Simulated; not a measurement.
## Run report: LuGaAg, single-point calculation

The run: single-point calculation of LuGaAg (C2/m, 6 atoms in the cell). Method and program: DFT PBEsol, scalar-relativistic, plane waves, PAW, no spin polarisation.

The structure derives from a Materials Project entry. Figures and captions count atoms from 1; the log counts them from 0 in places.

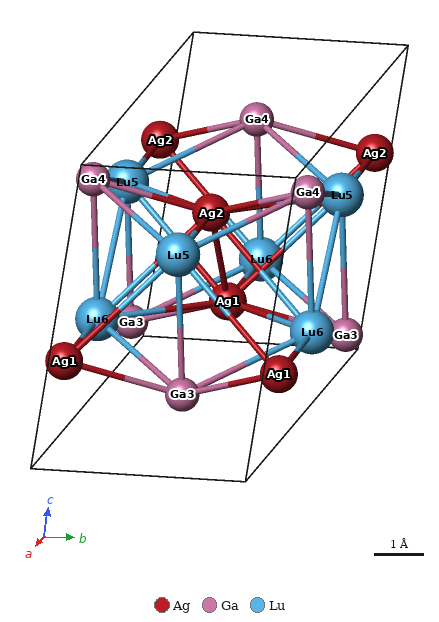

Fig. 1: The structure as given in the input (ball-and-stick view of the cell 2 times as large as that of the calculation, set on its symmetry axes, seen slightly off an axis; atoms are numbered from 1 in the order of the input). An atom can appear more than once, as a periodic image. Near neighbours in the periodic cell (some may lie outside the picture): Ag has 1 Ag at 2.79 Å, 3 Ga at 2.62 to 2.88 Å and 6 Lu at 3.09 to 3.26 Å; Ga has 3 Ag at 2.62 to 2.88 Å, 1 Ga at 2.56 Å and 6 Lu at 3.12 to 3.27 Å; Lu has 6 Ag at 3.09 to 3.26 Å, 6 Ga at 3.12 to 3.27 Å and 2 Lu at 3.51 to 3.61 Å.

## Summary

```tsv
quantity	value
outcome	converged
space group (tolerance 0.01 Å)	C2/m (12)
electrons treated	114
free energy	−51756.5934 eV
Fermi energy	14.088 eV
gap on the k-point mesh	none (metallic)
pressure	−5.36 GPa
largest force (length of the vector)	0.099 eV/Å
hardware	8 threads of Arm Neoverse V1, 24 GiB of memory available, shared host
wall time	4 s (CPU time 29 s)
peak memory	0.79 GiB
```

## Remarks

The cell is under a tension of 5.4 GPa at this level, so it is not at its equilibrium volume.

## The input
```yaml
crystal:
  lattice:
    - [5.23435027, -2.27240652, 0.0]
    - [5.23435027, 2.27240652, 0.0]
    - [-4.69241177, 0.0, 5.23791106]
  atoms:
    - { symbol: Ag, position: [0.826977, 0.826977, 0.278553] }
    - { symbol: Ag, position: [0.173023, 0.173023, 0.721447] }
    - { symbol: Ga, position: [0.159804, 0.159804, 0.117153] }
    - { symbol: Ga, position: [0.840196, 0.840196, 0.882847] }
    - { symbol: Lu, position: [0.462744, 0.462744, 0.709407] }
    - { symbol: Lu, position: [0.537256, 0.537256, 0.290593] }
basis:
  ecutwfc: 420
kpoints:
  mp_grid: { grid: [6, 6, 4] }
hamiltonian:
  xc: pbesol
scf:
  occupations: { method: gaussian, width: 0.1 }
output:
  forces: true
  stress: true
  eigenvalues: true
```

Command:
```bash
dft run input.yaml --threads 8 --pin off --max-ram 14336MiB --backend cpu --events-out ev --progress --plain --runs-dir out
```

## What the program printed
```
Engine: dft, aarch64-unknown-linux-gnu
Pseudopotentials: kind: paw
Pseudopotential: Ag, paw, valence charge 19, recommended cutoff 420 eV (normal), Ag.paw
Pseudopotential: Ga, paw, valence charge 13, recommended cutoff 420 eV (normal), Ga.paw
Pseudopotential: Lu, paw, valence charge 25, recommended cutoff 420 eV (normal), Lu.paw
Functional definition: PBEsol
  exchange = pbesol_x
  correlation = pbesol_c
Crystal: 6 atoms, lattice volume = 124.605 Å³
Basis set: ecut = 420 eV, 2445 PW (Γ), exchange–correlation on 80×80×96 points (8 copies of the dense FFT grid, shifted against one another)
Bands: 69, of which v1, the nominal top of the filled ones, is band 57 counted from 1 (56 counted from 0)
Symmetry: 4 space group operations
Space group: C2/m (ITA 12), of the structure as read, at distance tolerance 5.0e-5 Å
k-points: 47 of 144
Non-local potential: Ag, projectors of the file, l = 0: 3, l = 1: 2, l = 2: 2, l = 3: 1
Non-local potential: Ga, projectors of the file, l = 0: 2, l = 1: 2, l = 2: 3, l = 3: 1
Non-local potential: Lu, projectors of the file, l = 0: 3, l = 1: 2, l = 2: 2, l = 3: 3
PAW form: soft (Blöchl's): semilocal exchange-correlation on the pseudo side does not see the compensation charge
PAW frozen core: Ag, regenerated for the run's functional, and the local potential with it (the file was generated under x = pbe(κ = 0.804, μ = 0.2195149727645171), c = pbe(β = 0.06672455060314922))
PAW frozen core: Ga, regenerated for the run's functional, and the local potential with it (the file was generated under x = pbe(κ = 0.804, μ = 0.2195149727645171), c = pbe(β = 0.06672455060314922))
PAW frozen core: Lu, regenerated for the run's functional, and the local potential with it (the file was generated under x = pbe(κ = 0.804, μ = 0.2195149727645171), c = pbe(β = 0.06672455060314922))
PAW one-centre angular grid: Ag, 590 points (default); XC on 64 Gauss nodes
PAW one-centre angular grid: Ga, 590 points (default); XC on 64 Gauss nodes
PAW one-centre angular grid: Lu, 590 points (default); XC on 64 Gauss nodes
Initial density: superposition of atomic densities (neutral atoms: chi_scale 0, normalization atom), corrected by the library's trained network
Initial wavefunctions: pseudopotential atomic-orbital guess
Functional: x = pbesol(κ = 0.804, μ = 0.12345679012345678), c = pbesol(β = 0.046)
SCF iter   1: F=—  HF=-51756.605076 eV  |F-HF|=—  |Δ(HF+E_count)|=         —  Δρ=5.87e-3  dr2=4.19e-2  ethr=1.77e-3  ⟨swp⟩=5.7  Hψ=14178  notcnv=0  defer=15
preconditioner: auto → Kerker (q_TF=auto, 2.688 Å⁻¹)  [metal: Δε(μ)=0.039 eV  Ē_g=12.931 eV  σ=0.100 eV  W_gap=0.22  n_scr=40 (ndim 8)  ℏωp=32.3 eV  f_vac=0.000  D(μ)=3.22/eV (n_scr^D=16)]
SCF iter   2: F=—  HF=-51756.594612 eV  |F-HF|=—  |Δ(HF+E_count)|=   1.05e-2  Δρ=1.80e-3  dr2=5.61e-3  ethr=3.68e-5  ⟨swp⟩=2.0  Hψ=6528  notcnv=0  defer=43
SCF iter   3: F=—  HF=-51756.593896 eV  |F-HF|=—  |Δ(HF+E_count)|=   7.16e-4  Δρ=1.08e-3  dr2=2.77e-3  ethr=4.92e-6  ⟨swp⟩=2.0  Hψ=4426  notcnv=0  defer=43
SCF iter   4: F=—  HF=-51756.593561 eV  |F-HF|=—  |Δ(HF+E_count)|=   3.35e-4  Δρ=5.98e-4  dr2=9.23e-4  ethr=2.43e-6  ⟨swp⟩=2.0  Hψ=4685  notcnv=0  defer=43
SCF iter   5: F=—  HF=-51756.593266 eV  |F-HF|=—  |Δ(HF+E_count)|=   2.94e-4  Δρ=2.52e-4  dr2=8.96e-5  ethr=8.09e-7  ⟨swp⟩=2.8  Hψ=6377  notcnv=0  defer=43
SCF iter   6: F=—  HF=-51756.593410 eV  |F-HF|=—  |Δ(HF+E_count)|=   1.43e-4  Δρ=1.09e-4  dr2=2.60e-5  ethr=7.86e-8  ⟨swp⟩=2.0  Hψ=5654  notcnv=0  defer=43
SCF iter   7: F=—  HF=-51756.593402 eV  |F-HF|=—  |Δ(HF+E_count)|=   7.32e-6  Δρ=3.72e-5  dr2=2.41e-6  ethr=2.28e-8  ⟨swp⟩=2.0  Hψ=5282  notcnv=0  defer=43
SCF iter   8: F=—  HF=-51756.593402 eV  |F-HF|=—  |Δ(HF+E_count)|=   2.70e-7  Δρ=2.26e-5  dr2=4.07e-7  ethr=2.12e-9  ⟨swp⟩=3.0  Hψ=6642  notcnv=0  defer=43
SCF iter   9: F=-51756.593402 eV  HF=-51756.593402 eV  |F-HF|=7.37e-8  |Δ(HF+E_count)|=   1.69e-7  Δρ=6.41e-6  dr2=5.52e-8  ethr=8.77e-11  ⟨swp⟩=12.3  Hψ=21936  notcnv=0
SCF 1 converged in 9 iterations: F = -51756.593402 eV  dr2 = 5.52e-8
  greatest PAW one-centre occupation: 1.001 electrons in one spin orbital (limit 2), on the Ag atom at site 1 (counted from 0), in its partial waves of l = 0
SCF converged after 9 iterations
Free energy (F): -51756.593402 eV
Harris-Foulkes:  -51756.593402 eV  (|F-HF|=7.37e-8)
Internal energy: -51756.577179 eV  (E = F + TS)
E sigma→0 (E₀):  -51756.585290 eV
Entropy (-TS):   -0.016223 eV (-2.704 meV/atom)
Fermi energy:    14.087996 eV
--- Per-component energies (eV) ---
  E_band       = -569.841374
  E_kinetic    = 2117.694340
  E_local      = -21479.559025  (includes V_loc(G=0)·N_el)
  E_nonlocal   = 2171.963942
  E_hartree    = 9326.169442
  E_xc         = -938.329161
  E_vxc        = -1101.112649  (∫ρ·V_xc dr)
  E_paw        = -26070.008838  (= ΣΔE_a)
  E_vpaw       = -931.159124  (= ΣTr[D̂ρ^β])
  E_aug_tail   = 0.000409  (compensation charges beyond the density's cutoff)
  E_ewald      = -16889.264057
  E_core_change = 4.755769  (= ΣΔE_core)
  E_smearing   = -0.016223  (= −TS)
  E_closure    = -0.000000  (closes the sum)
  Σ components = -51756.593402   (vs F -51756.593402, Δ=0.00e0)
--- Forces (eV/Å), atoms counted from 1 ---
  atom   1  Ag    -0.02335494     0.00000000    -0.02184641
  atom   2  Ag     0.02335494    -0.00000000     0.02184641
  atom   3  Ga     0.05292759    -0.00000000     0.02830714
  atom   4  Ga    -0.05292759     0.00000000    -0.02830714
  atom   5  Lu     0.09810151     0.00000000     0.01156716
  atom   6  Lu    -0.09810151    -0.00000000    -0.01156716
  max |Σ_I F_I| component: 5.20e-18 eV/Å
--- Stress (GPa, compression-positive) ---
       -4.982274       0.000000      -0.173865
        0.000000      -6.076685       0.000000
       -0.173865       0.000000      -5.033062
  P = ⅓ Tr σ = -5.3640 GPa (-53.640 kbar)
--- Band table (eV; the first three rows and the last of 47) ---
  k-point 0: bands = ["-78.3816", "-78.3768", "-42.4635", "-42.4561", "-41.8864", "-41.8833", "-41.8782", "-41.8532", "-41.8209", "-41.7953", "-13.2153", "-13.1410", "-13.1197", "-13.0997", "-13.0938", "-13.0291", "-0.5158", "-0.4176", "-0.4072", "-0.3546", "-0.3476", "-0.3324", "-0.3124", "-0.2701", "-0.2626", "-0.2003", "5.1010", "7.6523", "8.5217", "8.5719", "8.5943", "8.7525", "8.7562", "8.7586", "8.7628", "8.7649", "8.7752", "8.7881", "8.7882", "8.8066", "8.8079", "8.8160", "8.8449", "8.8895", "8.9552", "8.9730", "9.1017", "9.3039", "9.3832", "9.4065", "9.4980", "10.4886", "11.2914", "12.8076", "12.8372", "13.0029", "13.5123", "14.0587", "14.6231", "15.6973", "16.6968", "17.2332", "17.5603", "17.8866", "18.1776", "18.8594", "18.9178", "19.3670", "19.7888"]
  k-point 1: bands = ["-78.3816", "-78.3769", "-42.4626", "-42.4572", "-41.8864", "-41.8836", "-41.8779", "-41.8532", "-41.8202", "-41.7957", "-13.1925", "-13.1431", "-13.1175", "-13.1013", "-13.0921", "-13.0550", "-0.5155", "-0.4153", "-0.4080", "-0.3551", "-0.3481", "-0.3335", "-0.3137", "-0.2706", "-0.2628", "-0.2004", "5.4068", "7.5375", "8.4483", "8.5446", "8.6091", "8.7261", "8.7365", "8.7582", "8.7610", "8.7667", "8.7829", "8.7848", "8.7929", "8.7977", "8.8030", "8.8098", "8.8197", "8.8989", "8.9054", "8.9366", "9.1322", "9.1589", "9.3264", "9.5270", "9.6224", "10.0222", "11.2764", "12.2494", "13.1500", "13.6152", "13.8074", "14.2136", "14.5739", "16.1367", "16.3693", "16.9031", "16.9569", "17.5174", "17.7246", "18.7277", "19.2370", "19.6508", "19.8721"]
  k-point 2: bands = ["-78.3816", "-78.3769", "-42.4612", "-42.4589", "-41.8863", "-41.8839", "-41.8775", "-41.8533", "-41.8195", "-41.7962", "-13.1623", "-13.1305", "-13.1174", "-13.1024", "-13.1010", "-13.0908", "-0.5152", "-0.4128", "-0.4088", "-0.3558", "-0.3486", "-0.3346", "-0.3150", "-0.2711", "-0.2629", "-0.2005", "5.8497", "7.2775", "8.4587", "8.5191", "8.5200", "8.6586", "8.7292", "8.7364", "8.7507", "8.7704", "8.7865", "8.7912", "8.7963", "8.7965", "8.8019", "8.8040", "8.8070", "8.8379", "8.9098", "8.9113", "9.0745", "9.1580", "9.2547", "9.5049", "9.6152", "9.8000", "11.7852", "11.8958", "13.3866", "13.5472", "13.9607", "14.5075", "14.6216", "15.6335", "15.6429", "17.1504", "17.4999", "17.7893", "17.8232", "18.8595", "18.9872", "19.5088", "19.7876"]
  k-point 46: bands = ["-78.3816", "-78.3768", "-42.4607", "-42.4604", "-41.8860", "-41.8833", "-41.8782", "-41.8521", "-41.8208", "-41.7953", "-13.1534", "-13.1524", "-13.1063", "-13.1039", "-13.1004", "-13.0889", "-0.5216", "-0.4239", "-0.4154", "-0.3574", "-0.3333", "-0.3289", "-0.3258", "-0.2617", "-0.2560", "-0.1984", "6.1348", "6.7216", "8.5331", "8.6018", "8.6739", "8.7514", "8.7689", "8.7727", "8.7819", "8.7869", "8.7877", "8.7904", "8.7917", "8.7951", "8.7965", "8.8003", "8.8010", "8.8728", "8.8830", "8.9667", "9.0562", "9.0600", "9.1889", "9.3286", "9.4080", "9.5212", "11.7271", "12.6355", "13.2611", "13.5385", "14.1913", "14.6729", "15.1552", "15.4071", "16.4650", "17.0492", "17.3051", "18.1283", "18.2374", "18.4382", "18.6289", "18.9972", "19.3155"]
```

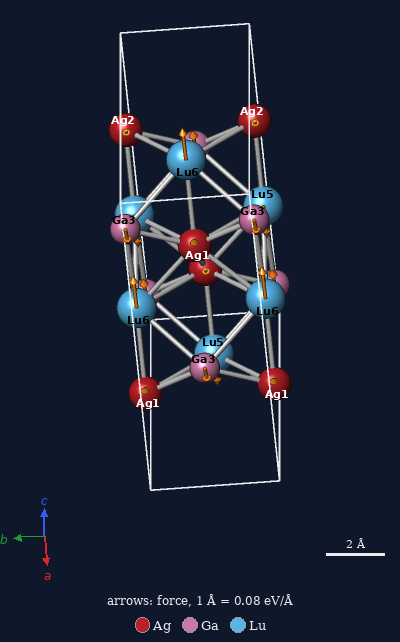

Fig. 2: Forces on the atoms as orange arrows (ball-and-stick view of the cell 2 times as large as that of the calculation, set on its symmetry axes, seen at an oblique angle; atoms are numbered from 1 in the order of the input). The largest act on Lu5, Lu6 (0.10 eV/Å); Ga3, Ga4 (0.06 eV/Å); Ag1, Ag2 (0.03 eV/Å). The geometry is not a stationary point of this energy.

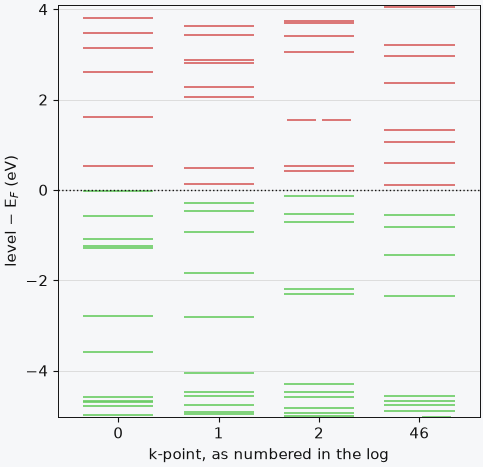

Fig. 3: Kohn–Sham levels near the Fermi level (dotted) at the few k-points that the log prints; levels within 0.02 eV of each other stand side by side. The system is metallic on the full mesh.
